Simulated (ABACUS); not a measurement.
System: Te, space group P3_121 (No. 152), 3 atoms in the cell. The cell is scaled at fixed shape and fractional positions. At 33.93 Å³/atom, a = 4.454 Å, c = 5.924 Å (hexagonal axes). Computed with ABACUS: PBE, unnamed-code NC PBE, no spin polarisation, no spin-orbit coupling, 6×6×4 k mesh, 1129 eV cutoff.

At 33.93 Å³/atom the lowest conduction levels at the points plotted lie 0.20 eV (H), 0.48 eV (A), 0.75 eV (L) and 1.02 eV (Γ) above the valence top at H.

Question: How does each level move from 31.89 Å³/atom to 35.96 Å³/atom?

Answer: H stays within 0.01 eV, A rises by 0.13 eV, L rises by 0.06 eV and Γ falls by 0.04 eV. Straight lines against ln V have slopes of 0.0 eV at H, +1.1 eV at A, +0.5 eV at L and −0.4 eV at Γ. The lowest is the one at H, over the whole range, so among these points the gap stays direct.

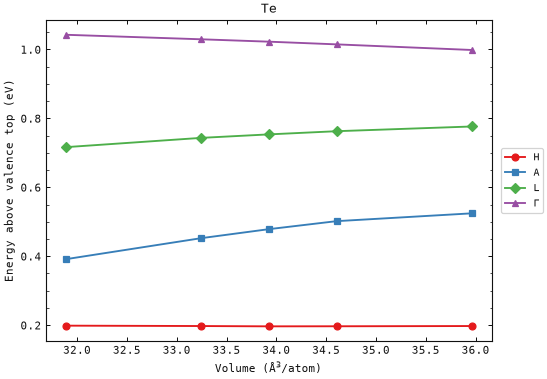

Lowest conduction level at each named k point, counted from the valence-band top at H.

```
       volume  H (eV)  A (eV)  L (eV)  Γ (eV)  pressure (GPa)
31.89 Å³/atom    0.20    0.39    0.72    1.04             5.1
33.25 Å³/atom    0.20    0.45    0.74    1.03             2.6
33.93 Å³/atom    0.20    0.48    0.75    1.02             1.5
34.60 Å³/atom    0.20    0.50    0.76    1.01             0.5
35.96 Å³/atom    0.20    0.52    0.78    1.00            −1.2
```

Spin-orbit coupling is left out, which matters for Te and can close so small a gap. LDA, GGA and most meta-GGA functionals understate gaps.

Wall times with 3 atoms in the input: PBE equation of state (4 runs), 41 to 52 s each; PBE band structure, 54 s. They ran on 4 MPI ranks of Intel Xeon Platinum 8259CL (Skylake/Cascade Lake). The times give a sense of scale, and aren't a controlled comparison. The hosts were shared with other jobs, which can slow a run.
